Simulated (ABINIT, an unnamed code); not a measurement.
# K2Se (Fm-3m): Bethe-Salpeter spectra with ABINIT, part 2 of 3

Aim: the absorption spectrum of K2Se (Fm-3m) with electron-hole interaction, and what each part of the kernel does.

ABINIT 10.8.3 and the unnamed code; LDA and many-body steps on it, plane waves. Known limits of the many-body steps: not at the basis limit; no spin-orbit coupling; coarse k mesh; bindings not settled in the k mesh.

So far. Step 5 (Excitons): The lowest state lies at 2.408 eV, 0.791 eV under the direct gap. Step 6 (Triplet (no exchange term)): The lowest triplet lies at 2.328 eV; without spin-orbit coupling triplets are dark, so no spectrum is read.

**7. Beyond Tamm-Dancoff**

Level of this step: Bethe-Salpeter equation on LDA with a scissors shift, plane waves, norm-conserving pseudopotentials (ABINIT).

The input, run.abi:

```
acell 3*1.0 Angstrom
rprim 
  -0.000000000000 3.838000000000 3.838000000000
  3.838000000000 -0.000000000000 3.838000000000
  3.838000000000 3.838000000000 -0.000000000000
ntypat 2
znucl 19 34
natom 3
typat 1 1 2
xred 
  0.250000000000 0.250000000000 0.250000000000
  0.750000000000 0.750000000000 0.750000000000
  0.000000000000 0.000000000000 0.000000000000
pp_dirpath "pseudos"
pseudos "K.upf, Se.upf"
ecut 48
ngkpt 2 2 2
nshiftk 1
shiftk 0 0 0
kptopt 1
chksymbreak 0
istwfk *1
occopt 1
irdwfk 1
optdriver 99
bs_calctype 1
mbpt_sciss 1.161 eV
bs_loband 19
nband 23
bs_exchange_term 1
bs_coulomb_term 11
bs_coupling 1
bs_algorithm 1
bs_freq_mesh 0 7 0.05 eV
zcut 0.15 eV
ecuteps 3.6
ecutwfn 24
inclvkb 2
irdscr 1
indata_prefix "in"
outdata_prefix "out"
tmpdata_prefix "tmp"
```

Run with:

```console
OMP_NUM_THREADS=1 mpirun -n 4 abinit run.abi > log
```

Numbers of over 12 decimals in the logs are rounded to 6 here.

The log of the run:

```text
.Version 10.8.3 of ABINIT. v10.8.2 released Aug 2026.

 Symmetries : space group Fm -3 m (#225); Bravais cF (face-center cubic)
[... echo of the input left out ...]
== DATASET  1 ==================================================================
-   mpi_nproc: 4, omp_nthreads: 1 (-1 if OMP is not activated)

--- !DatasetInfo
iteration_state: {dtset: 1, }
dimensions: {natom: 3, nkpt: 3, mband: 23, nsppol: 1, nspinor: 1, nspden: 1, mpw: 4314, }
cutoff_energies: {ecut:  24.0, pawecutdg:  -1.0, }
electrons: {nelect:   4.20000000E+01, charge:   0.00000000E+00, occopt:   1.00000000E+00, tsmear:   1.00000000E-02, }

 Exciton: Calculation of dielectric properties by solving the Bethe-Salpeter equation
 in frequency domain and reciprocal space on a transitions basis set.
 Based on a program developed by L. Reining, V. Olevano, F. Sottile,
 S. Albrecht, and G. Onida. Incorporated in ABINIT by M. Giantomassi.

.Using double precision arithmetic ; gwpc =  8

[... cell and pseudopotentials left out ...]
--------------------------------------------------------------------------------

 ==== K-mesh for the wavefunctions ====
 Number of points in the irreducible wedge :     3
[... list of points left out ...]
 Together with 48 symmetry operations and time-reversal symmetry
 yields     8 points in the full Brillouin Zone.

 ==== Q-mesh for the screening function ====
 Number of points in the irreducible wedge :     3
[... list of points left out ...]
 Together with 48 symmetry operations and time-reversal symmetry
 yields     8 points in the full Brillouin Zone.

 vcoul_init : cutoff-mode = AUXILIARY_FUNCTION
 q-points for optical limit:   1
     1)      0.000010    0.000020    0.000030
 setmesh: FFT mesh size selected  =    32x   32x   32
[...]
q = (  1.332887  0.000000  0.000000) [r.l.u.]
 q = (  0.000000  1.332887  0.000000) [r.l.u.]
 q = (  0.000000  0.000000  1.332887) [r.l.u.]
 q = (  0.000000  1.154314  1.154314) [r.l.u.]
 q = (  1.154314  0.000000  1.154314) [r.l.u.]
 q = (  1.154314  1.154314  0.000000) [r.l.u.]
 Number of electrons calculated from density =   41.7768; Expected =   42.0000
 average of density, n =  0.054751
 r_s =    1.6337
 omega_plasma =   22.5711 [eV]

. Writing resonant excitonic Hamiltonian on file out_BSR; file size=   0.00 [Gb].
. Writing coupling excitonic Hamiltonian on file out_BSC; file size=   0.00 [Gb].
. Direct diagonalization of the full excitonic Hamiltonian, Matrix size= 96
. Using LAPACK sequential version to solve FHv = ev with H positive definite.
 First excitonic eigenvalue:    2.41 [eV].
 Last  excitonic eigenvalue:    6.15 [eV].

 GW  direct gap       3.20  0.00 [eV]
 EXC direct gap       2.41  0.00 [eV]
 EXC binding energy   0.79  0.00 [eV]

 Excitonic eigenvalues up to the GW energy gap [eV]
 49 (  2.41  0.00)
 50 (  2.41  0.00)
 51 (  2.41  0.00)

 Macroscopic dielectric function:
 omega [eV] <KS_RPA_nlf>  <GW_RPA_nlf>  <BSE>
   0.0000   4.2971   0.0000   3.3319   0.0000   3.9242   0.0000
   0.0500   4.2983   0.0076   3.3323   0.0023   3.9251   0.0054
   0.1000   4.3020   0.0153   3.3334   0.0045   3.9278   0.0109
[...]
0.4000   4.3794   0.0652   3.3562   0.0186   3.9826   0.0455
   0.4500   4.4022   0.0747   3.3628   0.0211   3.9986   0.0519

 Writing KS-RPA macroscopic dielectric function without local fields to file: out_RPA_NLF_MDF
 Writing GW-RPA macroscopic dielectric function without local fields to file: out_GW_NLF_MDF
 Writing EXC Macroscopic dielectric function to file: out_EXC_MDF

== END DATASET(S) ==============================================================
================================================================================

 -outvars: echo values of variables after computation  --------
           etotal      0.0000000000E+00
            nband          23
             nkpt           3
          spgroup         225
 [... the other variables as echoed above ...]

 Calculation completed.
```

This step gave:

- direct gap of the transition levels: 3.198 eV
- transitions in the window: 48
- lowest state: 2.41 eV
- binding of the lowest state below the direct gap: 0.7885 eV
- Coulomb term of one mesh cell: 0.9340 eV

The binding is 0.84 times the screened Coulomb term of one mesh cell (0.93 eV), so it is not shown settled.

The lowest state lies at 2.410 eV, 0.788 eV under the direct gap.

**8. Dielectric constant by perturbation theory**

This step: unnamed code; DFT, LDA, linear response to an electric field, plane waves, PAW.

ε∞ sets how strongly the crystal screens. Perturbation theory gives it with local fields and without a sum over empty bands.

The input, input.yaml:

```yaml
crystal:
  lattice:
    - [0.0, 3.838, 3.838]
    - [3.838, 0.0, 3.838]
    - [3.838, 3.838, 0.0]
  atoms:
    - { symbol: K, position: [0.25, 0.25, 0.25] }
    - { symbol: K, position: [0.75, 0.75, 0.75] }
    - { symbol: Se, position: [0.0, 0.0, 0.0] }
kpoints:
  mp_grid: { grid: [6, 6, 6] }
hamiltonian:
  xc: lda
scf:
  occupations: { method: fixed }
dielectric: {}
```

Run with:

```console
dft run input.yaml --threads 4 --pin off --max-ram 7372MiB --backend cpu --events-out ev --progress --plain --runs-dir out
```

The log of the run:

```text
Engine: dft, x86_64-unknown-linux-gnu
Pseudopotentials: kind: paw
Pseudopotential: K, paw, valence charge 9, recommended cutoff 420 eV (normal), K.paw
Pseudopotential: Se, paw, valence charge 16, recommended cutoff 420 eV (normal), Se.paw
Functional definition: SPW92
  exchange = slater_x
  correlation = pw_c
Crystal: 3 atoms, lattice volume = 113.069 Å³
[...]
site 1:
         0.95435    0.00000    0.00000
        -0.00000    0.95435   -0.00000
         0.00000   -0.00000    0.95435
    site 2:
        -1.90871   -0.00000   -0.00000
         0.00000   -1.90871    0.00000
        -0.00000    0.00000   -1.90871
  Z* charge neutrality: 1.162e-3 e pre-enforcement
  solved inside a basis spanned on kpoints, on 6×6×6 k-points, its susceptibility summed on 10×10×10: ε∞ is read to err by 7.8e-3, Z* by 1.7e-2 e (field_mesh: kpoints solves on kpoints); Z* is corrected for what the basis lacks
[key lines of the parts left out:]
SCF converged after 7 iterations
Free energy (F): -8379.131988 eV
Fermi energy:    2.510672 eV
```

Wall time 12 s (4 threads); peak memory 0.76 GiB.

The field response gives a mean ε∞ of 3.42, which the model screening below takes as its input.

**9. Model screening**

This step: ABINIT 10.8.3; Bethe-Salpeter equation on LDA with a scissors shift, plane waves, norm-conserving pseudopotentials.

run.abi: that of step 7 with these lines changed.

```diff
@@ -28,8 +28,8 @@
 bs_loband 19
-nband 23
+nband 25
 bs_exchange_term 1
-bs_coulomb_term 11
-bs_coupling 1
-bs_algorithm 1
-bs_freq_mesh 0 7 0.05 eV
+bs_coulomb_term 21
+bs_coupling 0
+bs_algorithm 2
+bs_freq_mesh 0 9 0.05 eV
 zcut 0.15 eV
@@ -38,3 +38,6 @@
 inclvkb 2
-irdscr 1
+mdf_epsinf 3.42
+irdden 1
+bs_haydock_niter 300
+bs_haydock_tol -0.02 0
 indata_prefix "in"
```

Run with:

```console
OMP_NUM_THREADS=1 mpirun -n 4 abinit run.abi > log
```

The log of the run:

```text
.Version 10.8.3 of ABINIT. v10.8.2 released Aug 2026.

 Symmetries : space group Fm -3 m (#225); Bravais cF (face-center cubic)
[... echo of the input left out ...]
== DATASET  1 ==================================================================
-   mpi_nproc: 4, omp_nthreads: 1 (-1 if OMP is not activated)

--- !DatasetInfo
iteration_state: {dtset: 1, }
dimensions: {natom: 3, nkpt: 3, mband: 25, nsppol: 1, nspinor: 1, nspden: 1, mpw: 4314, }
cutoff_energies: {ecut:  24.0, pawecutdg:  -1.0, }
[...]
0.0500   4.5888   0.0078   3.5721   0.0024   4.4575   0.0069
   0.1000   4.5926   0.0156   3.5733   0.0047   4.4609   0.0138
[...]
0.4000   4.6714   0.0664   3.5969   0.0193   4.5304   0.0582
   0.4500   4.6946   0.0760   3.6037   0.0218   4.5508   0.0665

== END DATASET(S) ==============================================================
================================================================================

 -outvars: echo values of variables after computation  --------
           etotal      0.0000000000E+00
            nband          25
             nkpt           3
          spgroup         225
 [... the other variables as echoed above ...]

 Calculation completed.
```

Numbers from this step:

| Property | Result |
| --- | --- |
| direct gap of the transition levels | 3.198 eV |
| transitions in the window | 96 |
| Coulomb term of one mesh cell | 1.236 eV |

The ε₂ has structure finer than the step of the table below, so its rows give means over 0.5 eV, whole bins alone (the curve runs from 0 to 9 eV). Peaks (eV: height): BSE 2.20: 13.6, 4.45: 10.7, 4.95: 5.48, 5.50: 5.94; no electron-hole interaction 3.20: 12.0, 4.35: 2.80, 5.45: 11.6, 5.90: 7.00, 6.55: 5.25; Kohn-Sham, no shift 2.05: 11.9, 3.20: 2.77, 4.30: 11.7, 4.75: 6.94, 5.40: 5.21.

Mean over the three Cartesian directions of q; broadening 0.15 eV; transition window only. Limits: finite bands, cutoff and mesh; no spin-orbit coupling; coarse k mesh; exciton not shown settled in the k mesh. The ε₂ by photon energy; means over each step:

```csv
photon energy (eV),BSE,no electron-hole interaction,"Kohn-Sham, no shift"
0.5,0.0773,0.0247,0.0890
1.0,0.216,0.0562,0.263
1.5,0.708,0.108,1.09
2.0,6.55,0.221,7.37
2.5,4.01,0.646,1.69
3.0,0.983,5.71,1.66
3.5,1.57,3.66,1.53
4.0,2.09,1.16,5.18
4.5,7.06,1.88,7.68
5.0,4.20,3.18,4.02
5.5,4.63,8.17,3.33
6.0,1.79,5.04,1.10
6.5,1.29,3.83,0.340
7.0,0.254,1.30,0.142
7.5,0.125,0.590,0.0865
8.0,0.0769,0.178,0.0594
8.5,0.0537,0.102,0.0434
```

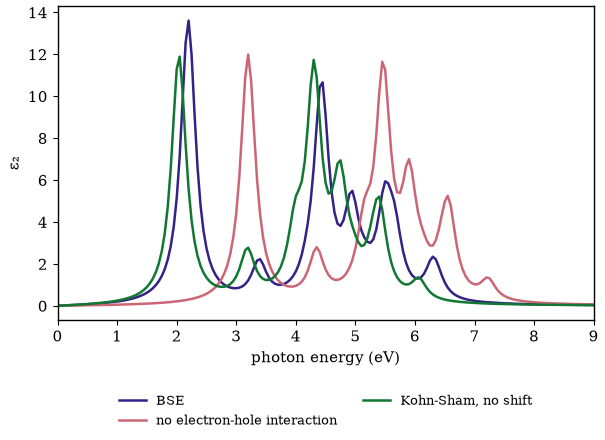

ε₂ against photon energy.

**10. Empty states on the mesh, 4×4×4 mesh, 36 bands**

This step: DFT, LDA, plane waves, norm-conserving pseudopotentials.

The input, run.abi:

```
acell 3*1.0 Angstrom
rprim 
  -0.000000000000 3.838000000000 3.838000000000
  3.838000000000 -0.000000000000 3.838000000000
  3.838000000000 3.838000000000 -0.000000000000
ntypat 2
znucl 19 34
natom 3
typat 1 1 2
xred 
  0.250000000000 0.250000000000 0.250000000000
  0.750000000000 0.750000000000 0.750000000000
  0.000000000000 0.000000000000 0.000000000000
pp_dirpath "pseudos"
pseudos "K.upf, Se.upf"
ecut 48
ngkpt 4 4 4
nshiftk 1
shiftk 0.11 0.21 0.31
kptopt 3
chksymbreak 0
iscf -2
irdden 1
istwfk *1
nband 36
nbdbuf 4
tolwfr 1e-09
nstep 60
prtvol 0
indata_prefix "in"
outdata_prefix "out"
tmpdata_prefix "tmp"
```

The log of the run:

```text
.Version 10.8.3 of ABINIT. v10.8.2 released Aug 2026.

 Symmetries : space group Fm -3 m (#225); Bravais cF (face-center cubic)
[... echo of the input left out ...]
== DATASET  1 ==================================================================
-   mpi_nproc: 4, omp_nthreads: 1 (-1 if OMP is not activated)

--- !DatasetInfo
iteration_state: {dtset: 1, }
dimensions: {natom: 3, nkpt: 64, mband: 36, nsppol: 1, nspinor: 1, nspden: 1, mpw: 12151, }
cutoff_energies: {ecut:  48.0, pawecutdg:  -1.0, }
[...]
-0.41328   -0.32199    0.04195    0.04394    0.04395    0.12263    0.23787    0.23912
   0.30829    0.31141    0.31328    0.32227    0.32645    0.32765    0.39716    0.39800
   0.39882    0.44237    0.44490    0.45271
 prteigrs : prtvol=0 or 1, do not print more k-points.

== END DATASET(S) ==============================================================
================================================================================

 -outvars: echo values of variables after computation  --------
            nband          36
             nkpt          64
          spgroup         225
 [... the other variables as echoed above ...]

 Calculation completed.
```

This step gave:

- gap: 2.005 eV
- k of the valence top: -0.4725, -0.4475, 0.0775
- k of the conduction bottom: 0.0275, 0.0525, 0.0775
- least direct gap: 2.141 eV
- k points computed: 64
- lowest point of the top converged band, above the valence top: 8.875 eV

On this mesh the gap is 2.005 eV.

**11. Denser, shifted k mesh (4×4×4)**

This step: Bethe-Salpeter equation on LDA with a scissors shift, plane waves, norm-conserving pseudopotentials.

run.abi: that of step 10 with these lines changed.

```diff
@@ -21,10 +21,23 @@
 chksymbreak 0
-iscf -2
+istwfk *1
+occopt 1
+irdwfk 1
+optdriver 99
+bs_calctype 1
+mbpt_sciss 1.161 eV
+bs_loband 19
+nband 27
+bs_exchange_term 1
+bs_coulomb_term 21
+bs_coupling 0
+bs_algorithm 2
+bs_freq_mesh 0 9 0.05 eV
+zcut 0.15 eV
+ecuteps 3
+ecutwfn 24
+inclvkb 2
+mdf_epsinf 3.42
 irdden 1
-istwfk *1
-nband 36
-nbdbuf 4
-tolwfr 1e-09
-nstep 60
-prtvol 0
+bs_haydock_niter 300
+bs_haydock_tol -0.02 0
 indata_prefix "in"
```

The log of the run:

```text
.Version 10.8.3 of ABINIT. v10.8.2 released Aug 2026.

 Symmetries : space group Fm -3 m (#225); Bravais cF (face-center cubic)
[... echo of the input left out ...]
== DATASET  1 ==================================================================
-   mpi_nproc: 4, omp_nthreads: 1 (-1 if OMP is not activated)

--- !DatasetInfo
iteration_state: {dtset: 1, }
dimensions: {natom: 3, nkpt: 64, mband: 27, nsppol: 1, nspinor: 1, nspden: 1, mpw: 4298, }
cutoff_energies: {ecut:  24.0, pawecutdg:  -1.0, }
[...]
0.0500   3.2438   0.0023   2.7527   0.0010   3.1495   0.0020
   0.1000   3.2450   0.0046   2.7531   0.0019   3.1505   0.0040
[...]
0.4000   3.2681   0.0190   2.7628   0.0078   3.1704   0.0163
   0.4500   3.2748   0.0215   2.7655   0.0088   3.1762   0.0185

== END DATASET(S) ==============================================================
================================================================================

 -outvars: echo values of variables after computation  --------
           etotal      0.0000000000E+00
            nband          27
             nkpt          64
          spgroup         225
 [... the other variables as echoed above ...]

 Calculation completed.
```

Numbers from this step:

| Quantity | Value |
| --- | --- |
| direct gap of the transition levels | 3.302 eV |
| transitions in the window | 1152 |
| Coulomb term of one mesh cell | 0.6182 eV |

**12. Empty states on the mesh, 4×4×4 mesh, 36 bands**

This step: DFT, LDA, plane waves, norm-conserving pseudopotentials.

run.abi: that of step 11 with these lines changed.

```diff
@@ -21,23 +21,10 @@
 chksymbreak 0
+iscf -2
+irdden 1
 istwfk *1
-occopt 1
-irdwfk 1
-optdriver 99
-bs_calctype 1
-mbpt_sciss 1.161 eV
-bs_loband 19
-nband 27
-bs_exchange_term 1
-bs_coulomb_term 21
-bs_coupling 0
-bs_algorithm 2
-bs_freq_mesh 0 9 0.05 eV
-zcut 0.15 eV
-ecuteps 3
-ecutwfn 24
-inclvkb 2
-mdf_epsinf 3.42
-irdden 1
-bs_haydock_niter 300
-bs_haydock_tol -0.02 0
+nband 36
+nbdbuf 4
+tolwfr 1e-09
+nstep 60
+prtvol 0
 indata_prefix "in"
```

The log of the run:

```text
.Version 10.8.3 of ABINIT. v10.8.2 released Aug 2026.

 Symmetries : space group Fm -3 m (#225); Bravais cF (face-center cubic)
[... echo of the input left out ...]
== DATASET  1 ==================================================================
-   mpi_nproc: 4, omp_nthreads: 1 (-1 if OMP is not activated)

--- !DatasetInfo
iteration_state: {dtset: 1, }
dimensions: {natom: 3, nkpt: 64, mband: 36, nsppol: 1, nspinor: 1, nspden: 1, mpw: 12151, }
cutoff_energies: {ecut:  48.0, pawecutdg:  -1.0, }
[...]
-0.41328   -0.32199    0.04195    0.04394    0.04395    0.12263    0.23787    0.23912
   0.30829    0.31141    0.31328    0.32227    0.32645    0.32765    0.39716    0.39800
   0.39882    0.44237    0.44490    0.45271
 prteigrs : prtvol=0 or 1, do not print more k-points.

== END DATASET(S) ==============================================================
================================================================================

 -outvars: echo values of variables after computation  --------
            nband          36
             nkpt          64
          spgroup         225
 [... the other variables as echoed above ...]

 Calculation completed.
```

Numbers from this step:

```
gap                                                           : 2.005 eV
k of the valence top                                          : -0.4725, -0.4475, 0.0775
k of the conduction bottom                                    : 0.0275, 0.0525, 0.0775
least direct gap                                              : 2.141 eV
k points computed                                             : 64
lowest point of the top converged band, above the valence top : 8.875 eV
```

On this mesh the gap is 2.005 eV.

**13. Denser, shifted k mesh (4×4×4)**

This step: Bethe-Salpeter equation on LDA with a scissors shift, plane waves, norm-conserving pseudopotentials.

run.abi: that of step 12 with these lines changed.

```diff
@@ -21,10 +21,23 @@
 chksymbreak 0
-iscf -2
+istwfk *1
+occopt 1
+irdwfk 1
+optdriver 99
+bs_calctype 1
+mbpt_sciss 1.161 eV
+bs_loband 19
+nband 27
+bs_exchange_term 1
+bs_coulomb_term 21
+bs_coupling 0
+bs_algorithm 2
+bs_freq_mesh 0 9 0.05 eV
+zcut 0.15 eV
+ecuteps 3
+ecutwfn 24
+inclvkb 2
+mdf_epsinf 3.42
 irdden 1
-istwfk *1
-nband 36
-nbdbuf 4
-tolwfr 1e-09
-nstep 60
-prtvol 0
+bs_haydock_niter 300
+bs_haydock_tol -0.02 0
 indata_prefix "in"
```

The log of the run:

```text
.Version 10.8.3 of ABINIT. v10.8.2 released Aug 2026.

 Symmetries : space group Fm -3 m (#225); Bravais cF (face-center cubic)
[... echo of the input left out ...]
== DATASET  1 ==================================================================
-   mpi_nproc: 4, omp_nthreads: 1 (-1 if OMP is not activated)

--- !DatasetInfo
iteration_state: {dtset: 1, }
dimensions: {natom: 3, nkpt: 64, mband: 27, nsppol: 1, nspinor: 1, nspden: 1, mpw: 4298, }
cutoff_energies: {ecut:  24.0, pawecutdg:  -1.0, }
[...]
0.0500   3.2438   0.0023   2.7527   0.0010   3.1495   0.0020
   0.1000   3.2450   0.0046   2.7531   0.0019   3.1505   0.0040
[...]
0.4000   3.2681   0.0190   2.7628   0.0078   3.1704   0.0163
   0.4500   3.2748   0.0215   2.7655   0.0088   3.1762   0.0185

== END DATASET(S) ==============================================================
================================================================================

 -outvars: echo values of variables after computation  --------
           etotal      0.0000000000E+00
            nband          27
             nkpt          64
          spgroup         225
 [... the other variables as echoed above ...]

 Calculation completed.
```

Numbers from this step:

```
direct gap of the transition levels : 3.302 eV
transitions in the window           : 1152
Coulomb term of one mesh cell       : 0.6182 eV
```

The ε₂ has structure finer than the step of the table below, so its rows give means over 0.5 eV, whole bins alone (the curve runs from 0 to 9 eV). Peaks (eV: height): BSE 2.70: 2.83, 3.35: 3.76, 5.30: 5.27; no electron-hole interaction 3.30: 1.31, 5.10: 3.85, 6.05: 5.11; Kohn-Sham, no shift 2.15: 1.32, 3.95: 3.85, 4.90: 5.10.

Mean over the three Cartesian directions of q; broadening 0.15 eV; transition window only. Limits: finite bands, cutoff and mesh; no spin-orbit coupling; exciton not shown settled in the k mesh. ε₂ against photon energy; means over each step:

```csv
photon energy (eV),BSE,no electron-hole interaction,"Kohn-Sham, no shift"
0.5,0.0209,0.00986,0.0245
1.0,0.0482,0.0212,0.0592
1.5,0.0963,0.0364,0.143
2.0,0.235,0.0610,0.767
2.5,1.48,0.115,0.851
3.0,1.88,0.444,2.24
3.5,3.51,0.907,3.09
4.0,2.76,1.71,3.64
4.5,2.53,2.97,2.80
5.0,3.29,3.53,4.76
5.5,4.64,2.91,4.44
6.0,3.08,4.32,3.16
6.5,2.37,4.61,1.68
7.0,1.52,3.59,1.64
7.5,1.64,2.03,0.763
8.0,0.946,1.66,0.190
8.5,0.231,1.14,0.0893
```

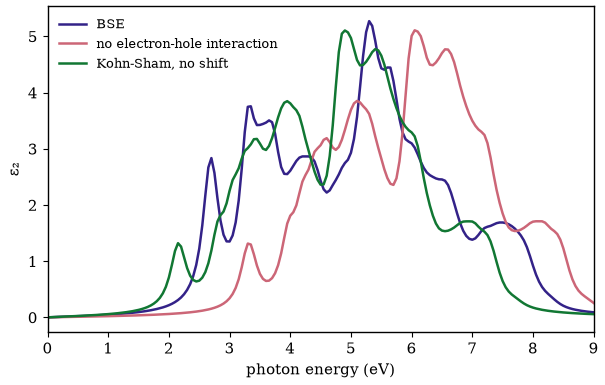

ε₂ against photon energy.

[end of part 2 of 3]

[Paths, hosts, dates, memory and timing lines, banners, echoed tables and standing remarks are left out of the program output.]

[Logs are printed without paths, hosts, clocks, repeated set-up lines and the standing remarks that a program may print on its own settings, such as how far it seeks lower states.]

[Runs of the session that timed out or met a known fault of the program may be left out.]

[Hosts, paths, dates, database ids (printed as entryN), source tags and the programs' standing remarks are cut or masked in the printed files.]

[G0W0 gaps are taken among the corrected bands and points alone; a level outside them can change the order at an edge.]

[Where the unnamed code stands beside ABINIT at settings called matched, ABINIT's density can come from a denser mesh and the files from another edition; pairs whose starting gaps differed by over 0.03 eV were left out, so agreement reads better than it is.]
